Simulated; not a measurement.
# C2H2Cl2O: single points with varied inputs, part 2 of 2

Gaussian basis; the settings change from run to run. The steps go on from the part before.

## Step 6: SPW92/def2-TZVPP

in.yaml reads:

```yaml
crystal:
  periodic: [false, false, false]
  atoms:
    - {symbol: Cl, position_ang: [-1.132682, -1.389059, 1.139341]}
    - {symbol: C, position_ang: [0.126485, -0.542134, 0.270482]}
    - {symbol: Cl, position_ang: [1.328968, -1.633906, -0.377405]}
    - {symbol: C, position_ang: [-0.152227, 0.722405, -0.385989]}
    - {symbol: O, position_ang: [0.593311, 0.607837, 0.842495]}
    - {symbol: H, position_ang: [-1.139017, 1.161726, -0.281944]}
    - {symbol: H, position_ang: [0.436461, 1.005030, -1.252679]}
basis:
  gaussian: {orbitals: def2-TZVPP}
hamiltonian: {xc: {name: SPW92}}
output: {forces: true}
```

Started as:

```sh
> dft run in.yaml --threads 2 --pin off --events-out ev --progress --plain --max-ram 4352MiB
```

Output:

```text
Functional definition: SPW92
  name "SPW92"
  cite "Dirac, Proc. Camb. Phil. Soc. 26, 376 (1930) doi:10.1017/S0305004100016108"
  cite "Slater, Phys. Rev. 81, 385 (1951) doi:10.1103/PhysRev.81.385"
  cite "Perdew & Wang, Phys. Rev. B 45, 13244 (1992) doi:10.1103/PhysRevB.45.13244"
  exchange = slater_x
  correlation = pw_c
1217 factors; their error is unknown
mean field evaluation 1: about -29078.7108 eV, gradient 5.6e1 eV
mean field evaluation 2: about -29057.3671 eV, gradient 1.1e2 eV
mean field evaluation 4: about -29085.3544 eV, gradient 1.2e1 eV
mean field evaluation 8: about -29085.6106 eV, gradient 6.0e-2 eV
mean field evaluation 16: about -29085.5774 eV, gradient 3.4e-4 eV
mean field -29085.57741291 eV, -1068.8752550121 hartree, gradient 2.9e-5 eV, S^2 0.000000; 0 other end points of the search recorded, 0 dependent functions left out
the calculation of the forces begins
reference -29085.57744538 eV, -1068.8752562051 hartree; 28, 28 occupied and 177, 177 virtual orbitals, 1217 factors
Total energy: -29085.57744538 eV, -1068.8752562051 hartree
Atom 0 at    -1.132682    -1.389059     1.139341 Å, force     0.082451     0.055879    -0.069686 eV/Å
Atom 1 at     0.126485    -0.542134     0.270482 Å, force     0.032521    -0.072120     0.064484 eV/Å
Atom 2 at     1.328968    -1.633906    -0.377405 Å, force    -0.089999     0.073018     0.036567 eV/Å
Atom 3 at    -0.152227     0.722405    -0.385989 Å, force     0.092050    -0.178090     0.178171 eV/Å
Atom 4 at     0.593311     0.607837     0.842495 Å, force     0.014455    -0.064980     0.033947 eV/Å
Atom 5 at    -1.139017     1.161726    -0.281944 Å, force    -0.341314     0.120559     0.048056 eV/Å
Atom 6 at     0.436461     1.005030    -1.252679 Å, force     0.209837     0.065734    -0.291538 eV/Å
Dipole moment:    -0.169127     0.228740    -0.311420 e Å
```

Wall time 1.9 s (2 threads of Arm Neoverse V2, shared host).

Largest force 0.365 eV/Å, dipole 2.03 D.

## Step 7: SPW92/aug-cc-pVDZ

Options: a grid of angular degree 11, relativity set to scalar, high accuracy.

in.yaml: that of step 6 with these lines changed.

```diff
@@ -11,4 +11,5 @@
 basis:
-  gaussian: {orbitals: def2-TZVPP}
-hamiltonian: {xc: {name: SPW92}}
+  gaussian: {orbitals: aug-cc-pVDZ, final_grid: {core_spheres: 5, valence_spheres: 4, degree: 11}}
+hamiltonian: {xc: {name: SPW92}, pseudopotentials: {relativity: scalar}}
+accuracy: high
 output: {forces: true}
```

The command is unchanged.

Output:

```text
Functional definition: SPW92
  name "SPW92"
  cite "Dirac, Proc. Camb. Phil. Soc. 26, 376 (1930) doi:10.1017/S0305004100016108"
  cite "Slater, Phys. Rev. 81, 385 (1951) doi:10.1103/PhysRev.81.385"
  cite "Perdew & Wang, Phys. Rev. B 45, 13244 (1992) doi:10.1103/PhysRevB.45.13244"
  exchange = slater_x
  correlation = pw_c
2829 factors; integrals over basis functions are off by at most 3.3e-9 eV
mean field evaluation 1: about -29145.2898 eV, gradient 5.8e1 eV
mean field evaluation 2: about -29118.5184 eV, gradient 1.2e2 eV
mean field evaluation 4: about -29152.9802 eV, gradient 1.5e1 eV
mean field evaluation 8: about -29153.3658 eV, gradient 7.3e-1 eV
mean field evaluation 16: about -29153.3671 eV, gradient 1.3e-4 eV
mean field -29153.36705242 eV, -1071.3664783146 hartree, gradient 1.9e-8 eV, S^2 0.000000; 0 other end points of the search recorded, 0 dependent functions left out
the calculation of the forces begins
reference -29153.36706053 eV, -1071.3664786125 hartree; 28, 28 occupied and 113, 113 virtual orbitals, 2829 factors
Total energy: -29153.36706053 eV, -1071.3664786125 hartree
Relativity: scalar
Atom 0 at    -1.132682    -1.389059     1.139341 Å, force    -0.055694    -0.226630     0.133660 eV/Å
Atom 1 at     0.126485    -0.542134     0.270482 Å, force    -0.039753     0.216668    -0.099430 eV/Å
Atom 2 at     1.328968    -1.633906    -0.377405 Å, force     0.110587    -0.243186     0.031208 eV/Å
Atom 3 at    -0.152227     0.722405    -0.385989 Å, force    -0.002158    -0.187309     0.026760 eV/Å
Atom 4 at     0.593311     0.607837     0.842495 Å, force     0.257708    -0.057863     0.427591 eV/Å
Atom 5 at    -1.139017     1.161726    -0.281944 Å, force    -0.639273     0.299281     0.050605 eV/Å
Atom 6 at     0.436461     1.005030    -1.252679 Å, force     0.368583     0.199039    -0.570394 eV/Å
Dipole moment:    -0.166996     0.241699    -0.310053 e Å
```

It took 6 s on 2 threads of Arm Neoverse V2, shared host; peak memory 0.46 GiB.

Largest force 0.708 eV/Å, dipole 2.05 D.

## Step 8: B2GP-PLYP/def2-mTZVP

in.yaml: that of step 7 with these lines changed.

```diff
@@ -11,5 +11,3 @@
 basis:
-  gaussian: {orbitals: aug-cc-pVDZ, final_grid: {core_spheres: 5, valence_spheres: 4, degree: 11}}
-hamiltonian: {xc: {name: SPW92}, pseudopotentials: {relativity: scalar}}
-accuracy: high
-output: {forces: true}
+  gaussian: {orbitals: def2-mTZVP}
+hamiltonian: {xc: {name: B2GP-PLYP}}
```

The command is unchanged.

Output:

```text
Functional definition: B2GP-PLYP
  name "B2GP-PLYP"
  cite "Karton, Tarnopolsky, Lamère, Schatz & Martin, J. Phys. Chem. A 112, 12868 (2008) doi:10.1021/jp801805p"
  cite "Becke, Phys. Rev. A 38, 3098 (1988) doi:10.1103/PhysRevA.38.3098"
  cite "Lee, Yang & Parr, Phys. Rev. B 37, 785 (1988) doi:10.1103/PhysRevB.37.785"
  parameter a = 0.65
  parameter c = 0.36
  exchange = (1 - a)*b88_x + a*exact_x
  correlation = (1 - c)*lyp_c + c*(mp2_os + mp2_ss)
1002 factors; integrals over basis functions are off by at most 9.2e-4 eV
mean field evaluation 1: about -29172.7102 eV, gradient 3.4e1 eV
mean field evaluation 2: about -29172.7865 eV, gradient 3.4e1 eV
mean field evaluation 4: about -29175.0326 eV, gradient 4.1e0 eV
mean field evaluation 8: about -29175.0712 eV, gradient 3.3e-1 eV
mean field evaluation 16: about -29175.0715 eV, gradient 9.1e-5 eV
mean field -29175.07150575 eV, -1072.1641022627 hartree, gradient 1.2e-6 eV, S^2 0.000000; 0 other end points of the search recorded, 0 dependent functions left out
13 core orbitals not correlated: weight in the atoms' cores, before any rotation towards them, 1.000 or more for the frozen orbitals, at most 0.000 for the correlated occupied ones
reference -29175.07162202 eV, -1072.1641065352 hartree; 15, 15 occupied and 84, 84 virtual orbitals, 1002 factors
second order -23.83184479 eV of doubles, -0.00000000 eV of singles
Total energy: -29183.65108614 eV, -1072.4793960264 hartree
```

It took 3 s on 2 threads of Arm Neoverse V2, shared host.

## Step 9: PBE-QIDH/def2-TZVPD

in.yaml: that of step 8 with these lines changed.

```diff
@@ -11,3 +11,3 @@
 basis:
-  gaussian: {orbitals: def2-mTZVP}
-hamiltonian: {xc: {name: B2GP-PLYP}}
+  gaussian: {orbitals: def2-TZVPD}
+hamiltonian: {xc: {name: PBE-QIDH}}
```

Same command.

Output:

```text
Functional definition: PBE-QIDH
  name "PBE-QIDH"
  cite "Brémond, Sancho-García, Pérez-Jiménez & Adamo, J. Chem. Phys. 141, 031101 (2014) doi:10.1063/1.4890314"
  cite "Perdew, Burke & Ernzerhof, Phys. Rev. Lett. 77, 3865 (1996) doi:10.1103/PhysRevLett.77.3865"
  parameter a = 3^(-1/3)
  parameter c = 1/3
  exchange = (1 - a)*pbe_x + a*exact_x
  correlation = (1 - c)*pbe_c + c*(mp2_os + mp2_ss)
1417 factors; integrals over basis functions are off by at most 8.7e-4 eV
mean field evaluation 1: about -29169.9394 eV, gradient 3.2e1 eV
mean field evaluation 2: about -29170.1040 eV, gradient 3.2e1 eV
mean field evaluation 4: about -29172.2529 eV, gradient 4.1e0 eV
mean field evaluation 8: about -29172.2955 eV, gradient 3.6e-1 eV
mean field evaluation 16: about -29172.2959 eV, gradient 1.7e-4 eV
mean field -29172.29585268 eV, -1072.0620988938 hartree, gradient 2.8e-6 eV, S^2 0.000000; 0 other end points of the search recorded, 0 dependent functions left out
13 core orbitals not correlated: weight in the atoms' cores, before any rotation towards them, 1.000 or more for the frozen orbitals, at most 0.000 for the correlated occupied ones
reference -29172.29587328 eV, -1072.0620996506 hartree; 15, 15 occupied and 196, 196 virtual orbitals, 1417 factors
second order -28.68538215 eV of doubles, -0.00000000 eV of singles
Total energy: -29181.85766733 eV, -1072.4134891007 hartree
```

Run time: 9.5 s. Hardware: 2 threads of Arm Neoverse V2, shared host; peak memory 0.62 GiB.

## Step 10: B3LYP/aug-cc-pVDZ

Set apart from the defaults: a grid of angular degree 23.

in.yaml: that of step 9 with these lines changed.

```diff
@@ -11,3 +11,3 @@
 basis:
-  gaussian: {orbitals: def2-TZVPD}
-hamiltonian: {xc: {name: PBE-QIDH}}
+  gaussian: {orbitals: aug-cc-pVDZ, final_grid: {core_spheres: 8, valence_spheres: 7, degree: 23}}
+hamiltonian: {xc: {name: B3LYP}}
```

Launched as before.

Output:

```text
Functional definition: B3LYP
  name "B3LYP"
  cite "Stephens, Devlin, Chabalowski & Frisch, J. Phys. Chem. 98, 11623 (1994) doi:10.1021/j100096a001"
  cite "Becke, Phys. Rev. A 38, 3098 (1988) doi:10.1103/PhysRevA.38.3098"
  cite "Lee, Yang & Parr, Phys. Rev. B 37, 785 (1988) doi:10.1103/PhysRevB.37.785"
  cite "Vosko, Wilk & Nusair, Can. J. Phys. 58, 1200 (1980) doi:10.1139/p80-159"
  parameter a0 = 0.2
  parameter ax = 0.72
  parameter ac = 0.81
  exchange = (1 - a0 - ax)*slater_x + ax*b88_x + a0*exact_x
  correlation = (1 - ac)*vwn_rpa_c + ac*lyp_c
1447 factors; their error is unknown
mean field evaluation 1: about -29193.9695 eV, gradient 4.7e1 eV
mean field evaluation 2: about -29186.5637 eV, gradient 7.6e1 eV
mean field evaluation 4: about -29198.8616 eV, gradient 4.9e0 eV
mean field evaluation 8: about -29199.0322 eV, gradient 2.7e-1 eV
mean field evaluation 16: about -29199.0323 eV, gradient 3.4e-5 eV
mean field -29199.03233274 eV, -1073.0446464133 hartree, gradient 3.4e-5 eV, S^2 0.000000; 0 other end points of the search recorded, 0 dependent functions left out
reference -29199.03262472 eV, -1073.0446571432 hartree; 28, 28 occupied and 113, 113 virtual orbitals, 1447 factors
Total energy: -29199.03262472 eV, -1073.0446571432 hartree
```

It took 2 s on 2 threads of Arm Neoverse V2, shared host.

## Step 11: All runs side by side

| level | charge | multiplicity | geometry | functions | energy (eV) | time |
| --- | --- | --- | --- | --- | --- | --- |
| PBEsol/def2-SVP | -1 | 2 | shaken | 88 | -29112.772 | 3.6 s |
| wB97M-V/def2-SVP | 0 | 1 | relaxed | 88 | -29183.900 | 7 s |
| wB97X/aug-pcseg-2 | -1 | 2 | relaxed | 284 | -29198.715 | 5.2 min |
| CAM-B3LYP/def2-mTZVPP | 0 | 1 | relaxed | 126 | -29198.270 | 8 s |
| SPW92/def2-TZVPP | 0 | 1 | relaxed | 205 | -29085.577 | 1.9 s |
| SPW92/aug-cc-pVDZ | 0 | 1 | relaxed | 141 | -29153.367 | 6 s |
| B2GP-PLYP/def2-mTZVP | 0 | 1 | relaxed | 112 | -29183.651 | 3 s |
| PBE-QIDH/def2-TZVPD | 0 | 1 | relaxed | 224 | -29181.858 | 9.5 s |
| B3LYP/aug-cc-pVDZ | 0 | 1 | relaxed | 141 | -29199.033 | 2 s |

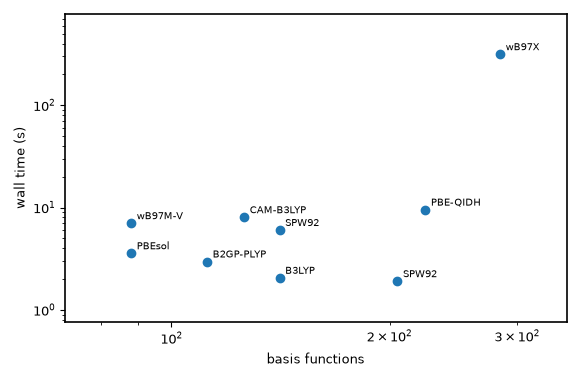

Wall time against the number of basis functions (shared host).

## Step 12: Results

The summary covers parts 1 to 2.

| quantity | value |
| --- | --- |
| runs | 9 |
| quickest | SPW92/def2-TZVPP, 1.9 s |
| slowest | wB97X/aug-pcseg-2, 5.2 min |
| spread of total energies, same state and geometry | 113.5 eV |
| dipole, same state and geometry | 2.03 to 2.06 D |

**Reading.** wB97X/aug-pcseg-2 took 165 times as long as SPW92/def2-TZVPP. The jobs differ in tasks and options as well as level. Total energies at one charge and spin differ by 113 eV between levels, so only differences within one level mean anything. Some of these runs are scalar-relativistic and others not, which shifts the totals of all-electron atoms past neon by eV; core potentials, where a basis has them, take the core out of the total altogether. At the PBE0-D4/def2-TZVP geometry and in the same state, runs without warnings or point charges leave forces up to 0.71 eV/Å (SPW92/aug-cc-pVDZ). At that geometry and state the dipole changes by 2 % between the lowest and highest value.
